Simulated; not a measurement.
## Single-point calculation, with input and output: SnH4Se

- system: SnH4Se
- method: RKS B3LYP-D4/def2-TZVPP

The geometry comes from this level: PBE0-D4/def2-TZVP.

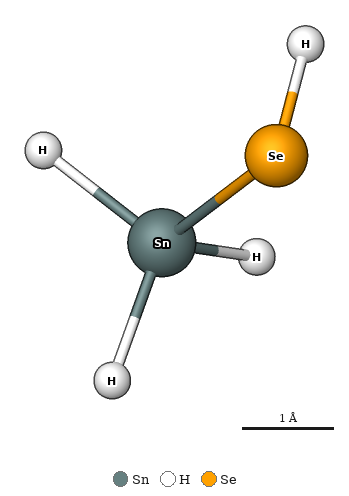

Figure 1. The structure (ball-and-stick view, seen at a tilt). Sticks mark near contacts.

Results in brief:

- outcome: converged
- total energy: −71249.8542 eV
- mean-field energy: −71249.6697 eV
- dispersion energy: −0.1844 eV
- SCF solution under orbital rotations: stable
- hardware: 4 threads of AMD EPYC, 31 GiB of memory available, shared host
- wall time: 1.3 s (CPU time 4.5 s)
- peak memory: 0.43 GiB

The input:
```yaml
crystal:
  periodic: [false, false, false]
  atoms:
    - {symbol: Sn, position_ang: [-0.897920, 0.901681, -0.167309]}
    - {symbol: H, position_ang: [-1.034775, 2.296637, -1.138507]}
    - {symbol: H, position_ang: [-2.016844, 0.934658, 1.114742]}
    - {symbol: H, position_ang: [-1.096556, -0.498262, -1.120598]}
    - {symbol: Se, position_ang: [1.374569, 0.858617, 0.950808]}
    - {symbol: H, position_ang: [2.074053, 0.834990, -0.340638]}
basis:
  gaussian: {orbitals: def2-TZVPP}
hamiltonian: {xc: {name: B3LYP}, dispersion: d4}
```

Launch command:
```bash
dft run in.yaml --threads 4 --pin off --events-out ev --progress --plain --max-ram 9574MiB
```

What the program printed:
```
Functional definition: B3LYP
  name "B3LYP"
  cite "Stephens, Devlin, Chabalowski & Frisch, J. Phys. Chem. 98, 11623 (1994) doi:10.1021/j100096a001"
  cite "Becke, Phys. Rev. A 38, 3098 (1988) doi:10.1103/PhysRevA.38.3098"
  cite "Lee, Yang & Parr, Phys. Rev. B 37, 785 (1988) doi:10.1103/PhysRevB.37.785"
  cite "Vosko, Wilk & Nusair, Can. J. Phys. 58, 1200 (1980) doi:10.1139/p80-159"
  parameter a0 = 0.2
  parameter ax = 0.72
  parameter ac = 0.81
  exchange = (1 - a0 - ax)*slater_x + ax*b88_x + a0*exact_x
  correlation = (1 - ac)*vwn_rpa_c + ac*lyp_c
1077 factors; their error is unknown
mean field evaluation 1: about -71248.6717 eV, gradient 1.6e1 eV
mean field evaluation 2: about -71248.9873 eV, gradient 1.1e1 eV
mean field evaluation 4: about -71249.2825 eV, gradient 4.3e-1 eV
mean field evaluation 8: about -71249.6693 eV, gradient 4.0e-1 eV
mean field evaluation 16: about -71249.6695 eV, gradient 5.5e-5 eV
mean field -71249.66946043 eV, -2618.3770579103 hartree, gradient 5.5e-5 eV, S^2 0.000000; 0 other end points of the search recorded, 0 dependent functions left out
reference -71249.66972148 eV, -2618.3770675035 hartree; 30, 30 occupied and 124, 124 virtual orbitals, 1077 factors
Total energy: -71249.85415752 eV, -2618.3838454032 hartree
```
